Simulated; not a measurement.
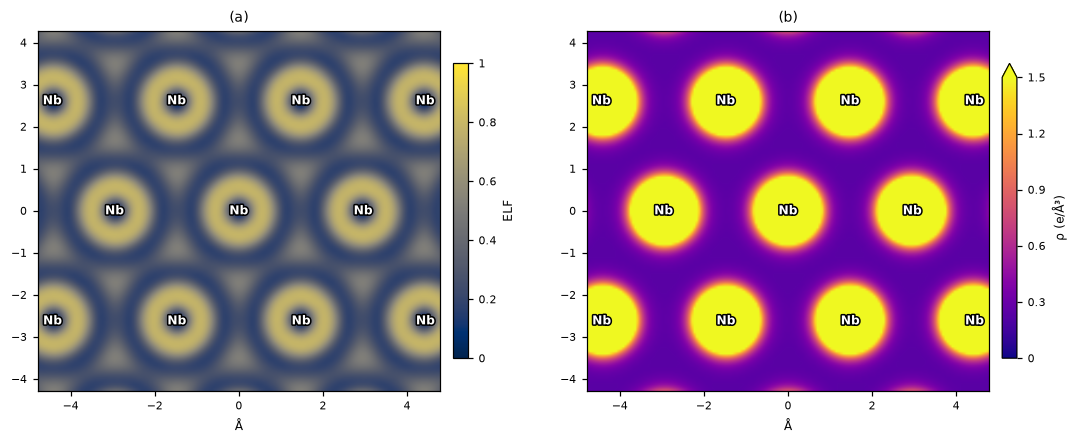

Figure 1: Nb. (a) ELF; (b) valence charge density (pseudo) on the (100) plane of the conventional cell.

Space group P-1; changed on purpose from its base cell (cell strained at random at fixed volume); computed pressure about −8 GPa in this cell.

Level of theory: the program Kohn-Sham DFT of a periodic cell, HSEsol with D4, built-in PAW.

Core electrons are frozen (PAW), and the valence fields are smoothed inside the atomic spheres.

```
Nb
1.0
    -2.06937    0.02610   -2.10128
     0.00876   -2.09653   -2.08394
    -2.10172   -2.14622    0.05845
Nb
1
Direct
  0.50000 0.50000 0.00000
```

Question: What do the fields say about this system?

Answer:
- The plane passes through Nb nuclei.
- Nb–Nb (2.96 Å): the density is about 0.26 e/Å³ at the midpoint; the ELF is about 0.25 at the midpoint (no localised pair shows between them).
- Nb–Nb (3.01 Å): ρ at the midpoint is about 0.24 e/Å³; the ELF is about 0.25 at the midpoint (no localised pair shows between them).
- Between the atoms the lowest density in this plane is 0.23 e/Å³.
- The features right at Nb lie inside the PAW spheres, where the map follows smoothed inner orbitals and isn't to be read closely.

The HSEsol+D4 band structure behind this took 45 s of wall time on 2 threads of Intel Xeon 6975P-C (Granite Rapids), with a peak memory of 0.88 GiB. Command: `dft run input.yaml --threads 2 --pin off --max-ram 5632MiB --backend cpu --events-out ev --progress --plain --runs-dir out`. The host was shared with other jobs. The program was a development build.
